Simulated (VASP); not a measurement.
# The band structure of TiSi₂, by element

TiSi₂ in the orthorhombic space group Cmcm, a = 3.482 Å, b = 13.336 Å and c = 3.517 Å. Calculated in VASP with the PBEsol functional (9 × 9 × 9 k-points). The size of the dots shows how much of each state lies on each element, as shares of the weight projected on atoms.

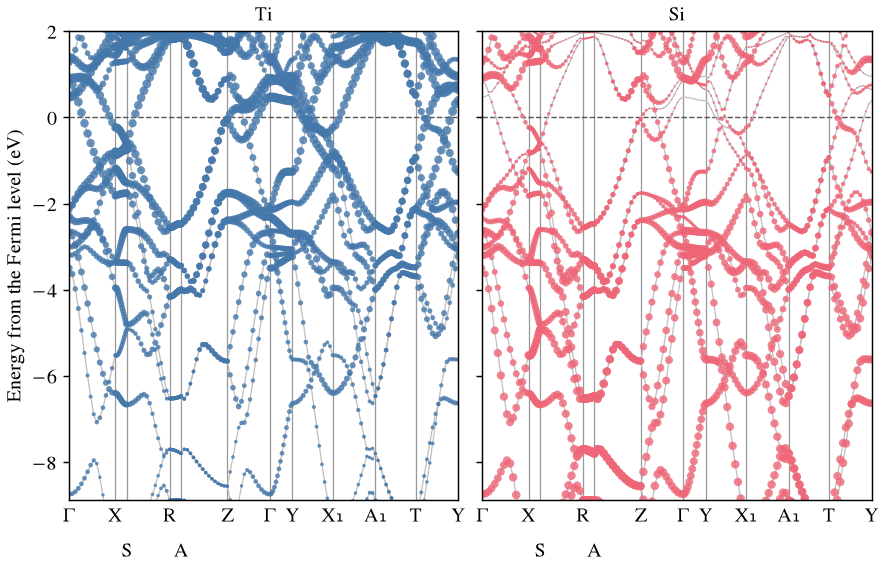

Within 0.3 eV of the Fermi level the states on these lines have 83 % of their weight on Ti and 17 % on Si. Whether TiSi₂ takes this structure at room conditions isn't tested here.

Run time: 4.5 min on 4 MPI ranks of AMD EPYC 7R43 (Zen 3), shared host (VASP, SCF and bands, PBEsol, TiSi2, 6 atoms, k-mesh 9×9×9, cutoff 400 eV).
